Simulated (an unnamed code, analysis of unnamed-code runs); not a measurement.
# Cl_O (+1) in a 72-atom cell of SiO2 (P3_221)

Aim: the structure, spin and electronic states of Cl_O in SiO2 (P3_221) with charge +1. The model is a cell of 72 host atoms with 1 O taken out and 1 Cl put in.

Program: the unnamed code. Level of theory: plane-wave PAW DFT, PBE; relaxation and single points of a defect supercell at fixed charge in a uniform background. Results are calculated unless marked as measured.

### Step 1. The starting structure

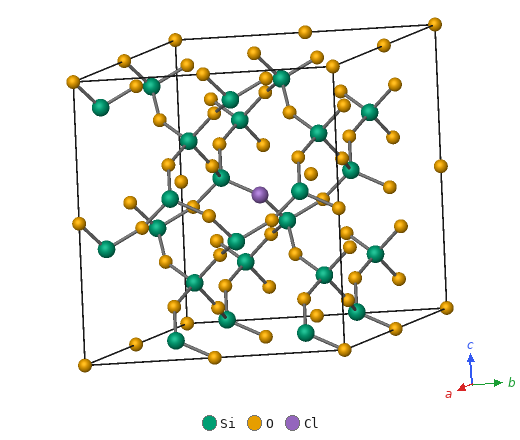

The starting structure, seen slightly off an axis (silicon teal, oxygen orange, chlorine purple). Bonds to atoms that aren't drawn are left out. Some periodic images of atoms are drawn too.

The cell holds 72 atoms: 24 Si, 47 O and 1 Cl. Its edges and angles: a = 10.042 Å, b = 10.042 Å, c = 11.019 Å, α = 90.0°, β = 90.0°, γ = 120.0°. It derives from SiO2 (space group P3_221). Nearest the centre at fractional (0.293, 0.421, 0.436): Cl5 at 0.00 Å, Si11 at 1.63 Å, Si21 at 1.63 Å, O17 at 2.63 Å, O27 at 2.65 Å, O25 at 2.65 Å, O7 at 2.65 Å, O4 at 2.68 Å. The cell carries charge +1.

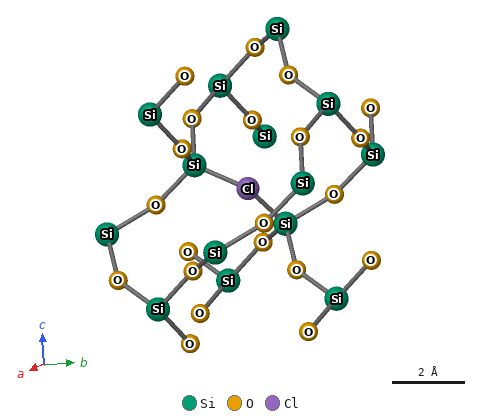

The atoms within 5 Å of the centre.

Coordinates:

```xyz
72
Lattice="10.0416 0.0000 0.0000 -5.0208 8.6963 0.0000 0.0000 0.0000 11.0185" Properties=species:S:1:pos:R:3 pbc="T T T"
Si   -1.1961    2.0718    1.8364
Si    1.3143    2.2764    0.0000
Si    2.3923    0.0000    3.6728
O    -1.0719    3.2356    2.9687
Cl    0.8277    3.6586    4.8051
O     0.2442    1.8021    1.1323
O     1.4385    1.1125    4.3770
O     2.7546    2.5461    0.7042
O     3.3381    0.6895    2.5406
Si   -1.1961    2.0718    7.3457
Si    1.3143    2.2764    5.5093
Si    2.3923    0.0000    9.1821
O    -1.0719    3.2356    8.4779
O     0.8277    3.6586   10.3144
O     0.2442    1.8021    6.6415
O     1.4385    1.1125    9.8863
O     2.7546    2.5461    6.2134
O     3.3381    0.6895    8.0499
Si   -3.7066    6.4199    1.8364
Si   -1.1961    6.6245    0.0000
Si   -0.1181    4.3482    3.6728
O    -3.5823    7.5838    2.9687
O    -1.6827    8.0068    4.8051
O    -2.2662    6.1502    1.1323
O    -1.0719    5.4607    4.3770
O     0.2442    6.8943    0.7042
O     0.8277    5.0377    2.5406
Si   -3.7066    6.4199    7.3457
Si   -1.1961    6.6245    5.5093
Si   -0.1181    4.3482    9.1821
O    -3.5823    7.5838    8.4779
O    -1.6827    8.0068   10.3144
O    -2.2662    6.1502    6.6415
O    -1.0719    5.4607    9.8863
O     0.2442    6.8943    6.2134
O     0.8277    5.0377    8.0499
Si    3.8247    2.0718    1.8364
Si    6.3351    2.2764    0.0000
Si    7.4131    0.0000    3.6728
O     3.9489    3.2356    2.9687
O     5.8485    3.6586    4.8051
O     5.2650    1.8021    1.1323
O     6.4593    1.1125    4.3770
O     7.7754    2.5461    0.7042
O     8.3589    0.6895    2.5406
Si    3.8247    2.0718    7.3457
Si    6.3351    2.2764    5.5093
Si    7.4131    0.0000    9.1821
O     3.9489    3.2356    8.4779
O     5.8485    3.6586   10.3144
O     5.2650    1.8021    6.6415
O     6.4593    1.1125    9.8863
O     7.7754    2.5461    6.2134
O     8.3589    0.6895    8.0499
Si    1.3143    6.4199    1.8364
Si    3.8247    6.6245    0.0000
Si    4.9027    4.3482    3.6728
O     1.4385    7.5838    2.9687
O     3.3381    8.0068    4.8051
O     2.7546    6.1502    1.1323
O     3.9489    5.4607    4.3770
O     5.2650    6.8943    0.7042
O     5.8485    5.0377    2.5406
Si    1.3143    6.4199    7.3457
Si    3.8247    6.6245    5.5093
Si    4.9027    4.3482    9.1821
O     1.4385    7.5838    8.4779
O     3.3381    8.0068   10.3144
O     2.7546    6.1502    6.6415
O     3.9489    5.4607    9.8863
O     5.2650    6.8943    6.2134
O     5.8485    5.0377    8.0499
```

Known beforehand: the electronic dielectric constant, (2.49, 2.49, 2.52), and the static one, (4.63, 4.63, 4.85), from a response run on this crystal (DFPT, PBEsol) at that run's own cell.

The cell's shortest repeat is 10.0 Å.

### Step 2. Relaxation, PBE

Each atom starts 0.05 Å or so off its site in a random direction. Forces are taken at the zone centre alone. The cell holds 1 electron fewer than the neutral one, with a uniform background that keeps it neutral on the whole.

Contents of qp1.relax_smeared/input.yaml:

```yaml
crystal:
  lattice:
    - [5.02081909, 0.0, 0.0]
    - [-2.51040954, 4.34815688, 0.0]
    - [0.0, 0.0, 5.50927426]
  atoms:
    - { symbol: Si, position: [0.0, 0.47647467, 0.33333333] }
    - { symbol: Si, position: [0.52352533, 0.52352533, 0.0] }
    - { symbol: Si, position: [0.47647467, 0.0, 0.66666667] }
    - { symbol: O, position: [0.15858011, 0.74413721, 0.53885049] }
    - { symbol: O, position: [0.5855571, 0.84141989, 0.87218382] }
    - { symbol: O, position: [0.25586279, 0.4144429, 0.20551716] }
    - { symbol: O, position: [0.4144429, 0.25586279, 0.79448284] }
    - { symbol: O, position: [0.84141989, 0.5855571, 0.12781618] }
    - { symbol: O, position: [0.74413721, 0.15858011, 0.46114951] }
  supercell: [2, 2, 2]
  defects: [{ substitution: { at: 4, symbol: Cl } }]
total_charge: 1
basis:
  ecutwfc: 420
  xc_grid: 2
hamiltonian:
  xc: pbe
  pseudopotentials: { kind: paw, paw: { folder: soft_1 } }
kpoints:
  mp_grid: { grid: [1, 1, 1] }
scf:
  occupations: { method: fermi_dirac, width: 0.01 }
  max_iter: 60
output:
  forces: true
  charged_corrections: { epsilon: [2.49, 2.49, 2.52], static_epsilon: [4.63, 4.63, 4.85] }
relax:
  f_tol: 0.01
  max_steps: 80
  random_displacement: { amplitude: 0.05, seed: 6291 }
checkpoint:
  write: "../qp1.relax_smeared.run"
  compress: false
  write_wavefunctions: true
  write_every: 100000
```

Started as:

```sh
> dft run input.yaml --threads 4 --pin off --max-ram 7536MiB --backend cpu --events-out ev --progress --plain --runs-dir out
```

Numbers of over 12 decimals in the logs are rounded to 6 here.

Log:

```text
[... repeated set-up lines and file paths are left out, and long positions are rounded to six places ...]
Engine: dft, aarch64-unknown-linux-gnu
Pseudopotentials: kind: paw
Pseudopotential: Si, paw, valence charge 4, recommended cutoff 420 eV (normal), soft_1/Si.paw
Pseudopotential: O, paw, valence charge 6, recommended cutoff 420 eV (normal), soft_1/O.paw
Pseudopotential: Cl, paw, valence charge 7, recommended cutoff 420 eV (normal), soft_1/Cl.paw
Functional definition: PBE
  parameter kappa = 0.804
  parameter beta = 0.066725
  exchange = pbe_x(kappa = kappa, mu = beta*pi^2/3)
  correlation = pbe_c(beta = beta)
Crystal: 72 atoms, lattice volume = 962.197 Å³
Basis set: ecut = 420 eV, 18793 PW (Γ), exchange–correlation on 144×144×150 points (8 copies of the dense FFT grid, shifted against one another)
Bands: 264, of which v1, the nominal top of the filled ones, is band 192 counted from 1 (191 counted from 0)
Symmetry: 1 space group operations
k-points: 1
Non-local potential: Si, projectors of the file, l = 0: 2, l = 1: 2, l = 2: 1
Non-local potential: O, projectors of the file, l = 0: 2, l = 1: 2, l = 2: 1
Non-local potential: Cl, projectors of the file, l = 0: 2, l = 1: 2, l = 2: 1
PAW form: soft (Blöchl's): semilocal exchange-correlation on the pseudo side does not see the compensation charge
PAW one-centre angular grid: Si, 110 points (default); XC on 64 Gauss nodes
PAW one-centre angular grid: O, 110 points (default); XC on 64 Gauss nodes
PAW one-centre angular grid: Cl, 110 points (default); XC on 64 Gauss nodes
Initial density: superposition of atomic densities (chi_scale 0.1, normalization cell, long waves kept (reshape's long-wave potential 0.11 eV rms))
Initial wavefunctions: pseudopotential atomic-orbital guess
Functional: x = pbe(κ = 0.804, μ = 0.219515), c = pbe(β = 0.066725)
SCF iter   1: F=—  HF=-43127.077626 eV  |F-HF|=—  |Δ(HF+E_count)|=         —  Δρ=1.33e-1  dr2=1.57e2  ethr=3.10e-3  ⟨swp⟩=8.0  Hψ=1293  notcnv=0  defer=23
preconditioner: auto → Resta (q_TF=auto, 2.341 Å⁻¹)  ε∞=2.7  [insulator: Δε(μ)=6.990 eV  Ē_g=17.769 eV  σ=0.010 eV  W_gap=1.00  n_scr=212 (ndim 8)  ℏωp=23.5 eV  f_vac=0.012  D(μ)=0.00/eV (n_scr^D=0)  ε∞_Penn≈2.7]
SCF iter   2: F=—  HF=-43083.344066 eV  |F-HF|=—  |Δ(HF+E_count)|=    4.37e1  Δρ=4.45e-2  dr2=8.38e0  ethr=3.10e-3  ⟨swp⟩=4.0  Hψ=638  notcnv=0  defer=68
SCF iter   3: F=—  HF=-43082.572844 eV  |F-HF|=—  |Δ(HF+E_count)|=   7.71e-1  Δρ=2.20e-2  dr2=2.72e0  ethr=2.18e-3  ⟨swp⟩=2.0  Hψ=308  notcnv=0  defer=68
SCF iter   4: F=—  HF=-43082.599968 eV  |F-HF|=—  |Δ(HF+E_count)|=   2.71e-2  Δρ=3.47e-3  dr2=9.29e-2  ethr=7.07e-4  ⟨swp⟩=3.0  Hψ=348  notcnv=0  defer=68
SCF iter   5: F=—  HF=-43082.610728 eV  |F-HF|=—  |Δ(HF+E_count)|=   1.08e-2  Δρ=1.52e-3  dr2=1.66e-2  ethr=2.42e-5  ⟨swp⟩=3.0  Hψ=504  notcnv=0  defer=68
SCF iter   6: F=—  HF=-43082.622323 eV  |F-HF|=—  |Δ(HF+E_count)|=   1.16e-2  Δρ=4.23e-4  dr2=1.70e-3  ethr=4.33e-6  ⟨swp⟩=3.0  Hψ=396  notcnv=0  defer=68
SCF iter   7: F=—  HF=-43082.623592 eV  |F-HF|=—  |Δ(HF+E_count)|=   1.27e-3  Δρ=1.71e-4  dr2=2.47e-4  ethr=4.43e-7  ⟨swp⟩=3.0  Hψ=393  notcnv=0  defer=68
SCF iter   8: F=—  HF=-43082.623756 eV  |F-HF|=—  |Δ(HF+E_count)|=   1.64e-4  Δρ=8.26e-5  dr2=5.06e-5  ethr=6.42e-8  ⟨swp⟩=2.0  Hψ=392  notcnv=0  defer=68
SCF iter   9: F=-43082.623780 eV  HF=-43082.623778 eV  |F-HF|=1.95e-6  |Δ(HF+E_count)|=   2.15e-5  Δρ=1.48e-5  dr2=1.73e-6  ethr=6.51e-10  ⟨swp⟩=5.0  Hψ=1107  notcnv=0
SCF 1 converged in 9 iterations: F = -43082.623780 eV  dr2 = 1.73e-6
  greatest PAW one-centre occupation: 0.931 electrons in one spin orbital (limit 2), on the Cl atom at site 4 (counted from 0), in its partial waves of l = 0
relax step   1: F+E_penalty+E_count = -43082.62377952 eV  Δ(F+E_penalty+E_count) = +0.000e0 eV  max|allowed force component| = 1.857e1 eV/Å  Δτ_max = 0.0000 Å  (9 SCF iters, dr2 threshold 2.50e-6 eV, accepted)
[... the SCF cycles and remarks between the steps are left out from here to the last step ...]
relax step   2: F+E_penalty+E_count = -43090.24410263 eV  Δ(F+E_penalty+E_count) = -7.620e0 eV  max|allowed force component| = 6.646e0 eV/Å  Δτ_max = 0.1980 Å  (6 SCF iters, dr2 threshold 1.00e-4 eV, accepted)
relax step   3: F+E_penalty+E_count = -43092.90039564 eV  Δ(F+E_penalty+E_count) = -2.656e0 eV  max|allowed force component| = 1.704e0 eV/Å  Δτ_max = 0.1949 Å  (6 SCF iters, dr2 threshold 1.00e-4 eV, accepted)
relax step   4: F+E_penalty+E_count = -43093.46991000 eV  Δ(F+E_penalty+E_count) = -5.695e-1 eV  max|allowed force component| = 5.158e-1 eV/Å  Δτ_max = 0.2000 Å  (6 SCF iters, dr2 threshold 1.00e-4 eV, accepted)
relax step   5: F+E_penalty+E_count = -43093.55221045 eV  Δ(F+E_penalty+E_count) = -8.230e-2 eV  max|allowed force component| = 1.862e-1 eV/Å  Δτ_max = 0.2000 Å  (7 SCF iters, dr2 threshold 1.75e-5 eV, accepted)
relax step   6: F+E_penalty+E_count = -43093.58191857 eV  Δ(F+E_penalty+E_count) = -2.971e-2 eV  max|allowed force component| = 7.898e-2 eV/Å  Δτ_max = 0.0697 Å  (7 SCF iters, dr2 threshold 3.18e-6 eV, accepted)
relax step   7: F+E_penalty+E_count = -43093.58478944 eV  Δ(F+E_penalty+E_count) = -2.871e-3 eV  max|allowed force component| = 2.377e-2 eV/Å  Δτ_max = 0.0361 Å  (6 SCF iters, dr2 threshold 8.13e-7 eV, accepted)
relax step   8: F+E_penalty+E_count = -43093.58539513 eV  Δ(F+E_penalty+E_count) = -6.057e-4 eV  max|allowed force component| = 2.378e-2 eV/Å  Δτ_max = 0.0202 Å  (7 SCF iters, accepted)
SCF iter   1: F=—  HF=-43093.586669 eV  |F-HF|=—  |Δ(HF+E_count)|=         —  Δρ=4.78e-4  dr2=1.54e-3  ethr=3.97e-6  ⟨swp⟩=6.0  Hψ=744  notcnv=0  defer=64
SCF iter   2: F=—  HF=-43093.586266 eV  |F-HF|=—  |Δ(HF+E_count)|=   4.03e-4  Δρ=2.53e-4  dr2=4.39e-4  ethr=4.02e-7  ⟨swp⟩=2.0  Hψ=458  notcnv=0  defer=64
SCF iter   3: F=—  HF=-43093.586154 eV  |F-HF|=—  |Δ(HF+E_count)|=   1.13e-4  Δρ=7.67e-5  dr2=3.60e-5  ethr=1.14e-7  ⟨swp⟩=2.0  Hψ=380  notcnv=0  defer=64
SCF iter   4: F=—  HF=-43093.585538 eV  |F-HF|=—  |Δ(HF+E_count)|=   6.15e-4  Δρ=2.23e-5  dr2=2.33e-6  ethr=9.36e-9  ⟨swp⟩=2.0  Hψ=389  notcnv=0  defer=64
SCF iter   5: F=—  HF=-43093.585539 eV  |F-HF|=—  |Δ(HF+E_count)|=   8.63e-7  Δρ=5.18e-6  dr2=2.55e-7  ethr=6.08e-10  ⟨swp⟩=2.0  Hψ=333  notcnv=0  defer=64
SCF iter   6: F=-43093.585539 eV  HF=-43093.585539 eV  |F-HF|=8.41e-9  |Δ(HF+E_count)|=   5.88e-8  Δρ=2.26e-6  dr2=4.01e-8  ethr=2.60e-11  ⟨swp⟩=5.0  Hψ=883  notcnv=0
SCF 9 converged in 6 iterations: F = -43093.585539 eV  dr2 = 4.01e-8
relax step   9: F+E_penalty+E_count = -43093.58553928 eV  Δ(F+E_penalty+E_count) = -1.442e-4 eV  max|allowed force component| = 9.069e-3 eV/Å  Δτ_max = 0.0080 Å  (6 SCF iters, accepted)
NSCF: frozen V_eff on 1 k-points
the band table was solved once a step of the walk had ended and its energy, with any forces and stress, was formed, with the checks that follow a solve (1232 applications of the Hamiltonian). They found nothing against the state; [...]
SCF converged after 6 iterations
Free energy (F): -43093.585539 eV
Harris-Foulkes:  -43093.585539 eV  (|F-HF|=8.41e-9)
Internal energy: -43093.585539 eV  (E = F + TS)
E sigma→0 (E₀):  -43093.585539 eV
Fermi energy:    4.891715 eV
--- Per-component energies (eV) ---
  E_band       = -1786.069466
  E_kinetic    = 9276.758783
  E_local      = -23867.908430  (includes V_loc(G=0)·N_el)
  E_nonlocal   = 3009.440370
  E_hartree    = 8759.349810
  E_xc         = -4843.067028
  E_vxc        = -5578.415833  (∫ρ·V_xc dr)
  E_paw        = -20637.167107  (= ΣΔE_a)
  E_vpaw       = -2144.679500  (= ΣTr[D̂ρ^β])
  E_aug_tail   = 0.039281  (compensation charges beyond the density's cutoff)
  E_ewald      = -14791.031218
  E_smearing   = -0.000000  (= −TS)
  E_closure    = 0.000000  (closes the sum)
  E_deformation_potential = 11.318490  (in the stress; not in F)
  Σ components = -43093.585539   (vs F -43093.585539, Δ=0.00e0)
--- Forces (eV/Å), atoms counted from 1 ---
  atom   1  Si     0.00148383     0.00386008     0.00627903
  atom   2  Si    -0.00029737    -0.00425037    -0.00341877
  [... 1 atom left out ...]
  atom   4  O     -0.00147638    -0.00357067    -0.00317958
  atom   5  Cl     0.00399120     0.00352679     0.00243019
  [... 1 atom left out ...]
  atom   7  O      0.00501522    -0.00110039    -0.00087709
  [... 3 atoms left out ...]
  atom  11  Si     0.00155297    -0.00042307    -0.00119480
  [... 3 atoms left out ...]
  atom  15  O     -0.00906939     0.00045054     0.00446001
  [... 1 atom left out ...]
  atom  17  O      0.00465100    -0.00142375    -0.00292625
  [... 3 atoms left out ...]
  atom  21  Si    -0.00096019    -0.00081853    -0.00058000
  [... 3 atoms left out ...]
  atom  25  O      0.00000740     0.00004975    -0.00206977
  [... 1 atom left out ...]
  atom  27  O     -0.00059461    -0.00090325     0.00066723
  [... 8 atoms left out ...]
  atom  36  O     -0.00101926    -0.00137715     0.00242982
  [... 36 atoms left out ...]
  max |Σ_I F_I| component: 1.96e-5 eV/Å
--- Charged-cell corrections in eV (Makov–Payne, q = +1.000 e, ε = [4.630, 4.630, 4.850]) ---
  F (periodic)     = -43093.585539  (uncorrected; the corrections below are reported, never added to it)
  E_corr1          = +0.440601  (monopole, q²α_M/2ε̄L, of the cell on which ε is isotropic)
  F Makov-Payne    = -43093.144938  (F + E_corr1; no measured alignment; for a localised charge, not one spread in a band: unchecked)
  no potential alignment in this run, which stands beside a crystal: run the host's input off dft write-host-input, and read the two finished runs by dft place-levels (neither reads a slab, a wire or a sheet, whose cell leaves a vacuum)
--- Band table (eV) ---
  k-point 0: bands = ["-17.1859", "-16.9684", "-16.7630", "-16.7004", [... 256 left out ...] "13.6079", "13.6366", "13.6670", "13.6955"]
--- Relaxed structure (9 steps of the walk, 9 accepted, 0 SCFs on fresh bases) ---
  F+E_penalty+E_count = -43093.58553928 eV   max|allowed force component| = 9.069e-3 eV/Å
  atoms:
    - { symbol: Si, position: [-0.002439, 0.233678, 0.164045] }
    - { symbol: Si, position: [0.265340, 0.269977, -0.001444] }
    [... 1 atom left out ...]
    - { symbol: O, position: [0.074832, 0.364388, 0.273523] }
    - { symbol: Cl, position: [0.353971, 0.459733, 0.443041] }
    [... 1 atom left out ...]
    - { symbol: O, position: [0.195280, 0.119182, 0.395684] }
    [... 3 atoms left out ...]
    - { symbol: Si, position: [0.255638, 0.227742, 0.512734] }
    [... 3 atoms left out ...]
    - { symbol: O, position: [0.127266, 0.203528, 0.608410] }
    [... 1 atom left out ...]
    - { symbol: O, position: [0.413708, 0.254875, 0.568382] }
    [... 3 atoms left out ...]
    - { symbol: Si, position: [0.225764, 0.518414, 0.313021] }
    [... 3 atoms left out ...]
    - { symbol: O, position: [0.196845, 0.633116, 0.394243] }
    [... 1 atom left out ...]
    - { symbol: O, position: [0.357243, 0.589533, 0.212005] }
    [... 8 atoms left out ...]
    - { symbol: O, position: [0.373697, 0.582140, 0.729402] }
    [... 36 atoms left out ...]
```

The job ended after 50 s (4 threads of Arm Neoverse V2, shared host; peak memory 1.1 GiB; 3.2 min of CPU time).

Step by step:

```tsv
step	energy less that of the first step (eV)	largest force component (eV/Å)
1	0.0000	18.5736
2	-7.6203	6.6460
3	-10.2766	1.7042
4	-10.8461	0.5158
5	-10.9284	0.1862
6	-10.9581	0.0790
7	-10.9610	0.0238
8	-10.9616	0.0238
9	-10.9618	0.0091
```

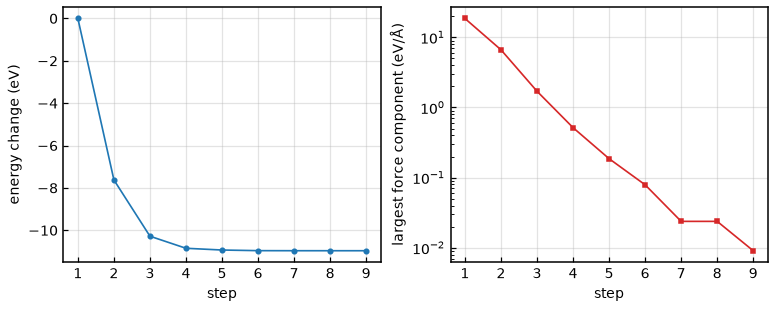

Energy and largest force along the relaxation.

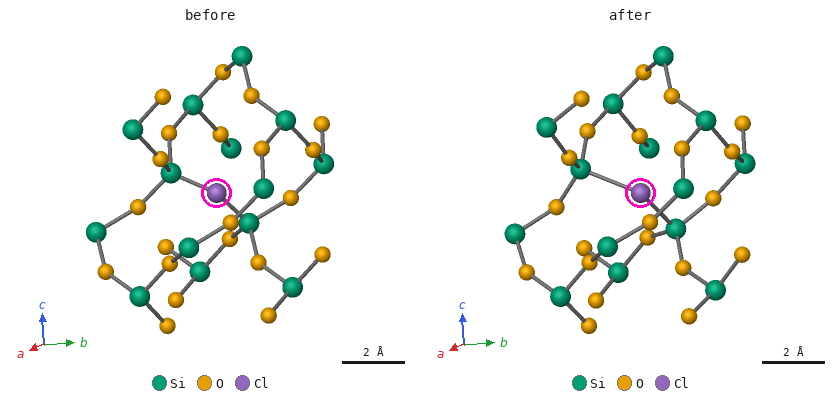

Before and after: the atoms that start within 5 Å of the centre. Cl5, which moves most, is ringed if it is among them.

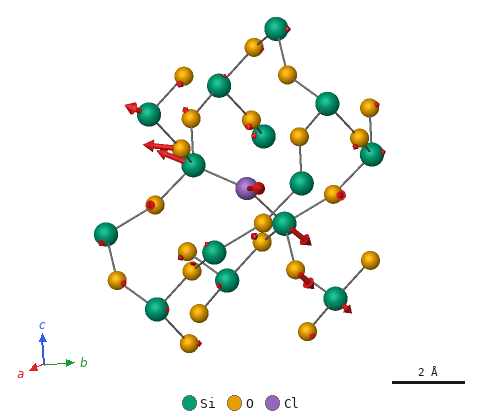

Displacements in the relaxation from the typed sites near the centre, exaggerated, the mean shift taken out; the longest in the cell stands for 0.54 Å.

The atoms that moved most (Å, from the sites as typed, ahead of the random displacement, the mean shift of all atoms taken out):

```tsv
atom	dx	dy	dz	length
Cl5	0.415	0.334	0.077	0.538
O17	0.116	-0.335	0.049	0.358
Si21	-0.222	0.155	-0.224	0.351
Si11	0.105	-0.301	0.141	0.349
O27	-0.204	0.084	-0.204	0.301
O32	-0.219	-0.001	0.162	0.273
O18	0.180	-0.086	0.182	0.269
Si46	0.158	-0.135	0.097	0.229
```

The largest force component ends at 0.0091 eV/Å, within the tolerance of 0.01 eV/Å. The energy fell by 10.96 eV, counted from the randomly displaced start.

Neighbours of Cl5 at the end:

```tsv
atom	distance (Å)
Si11	2.166
Si21	2.194
O17	2.781
O27	2.853
O25	2.925
O7	3.009
O15	3.044
O4	3.095
O61	3.131
```

(Part 1 of 2 ends here.)

[Logs are printed without paths, hosts, clocks, repeated set-up lines and the standing remarks that a program may print on its own settings, such as how far it seeks lower states.]

[Hosts, paths, dates, database ids (printed as entryN), source tags and the programs' standing remarks are cut or masked in the printed files.]

[A defect's name tells the site on which it was built; relaxed atoms can leave that site.]

[For some hosts the program warned that the k-mesh of the response run may be too coarse for force constants and the static dielectric constant; such warnings are not shown here.]
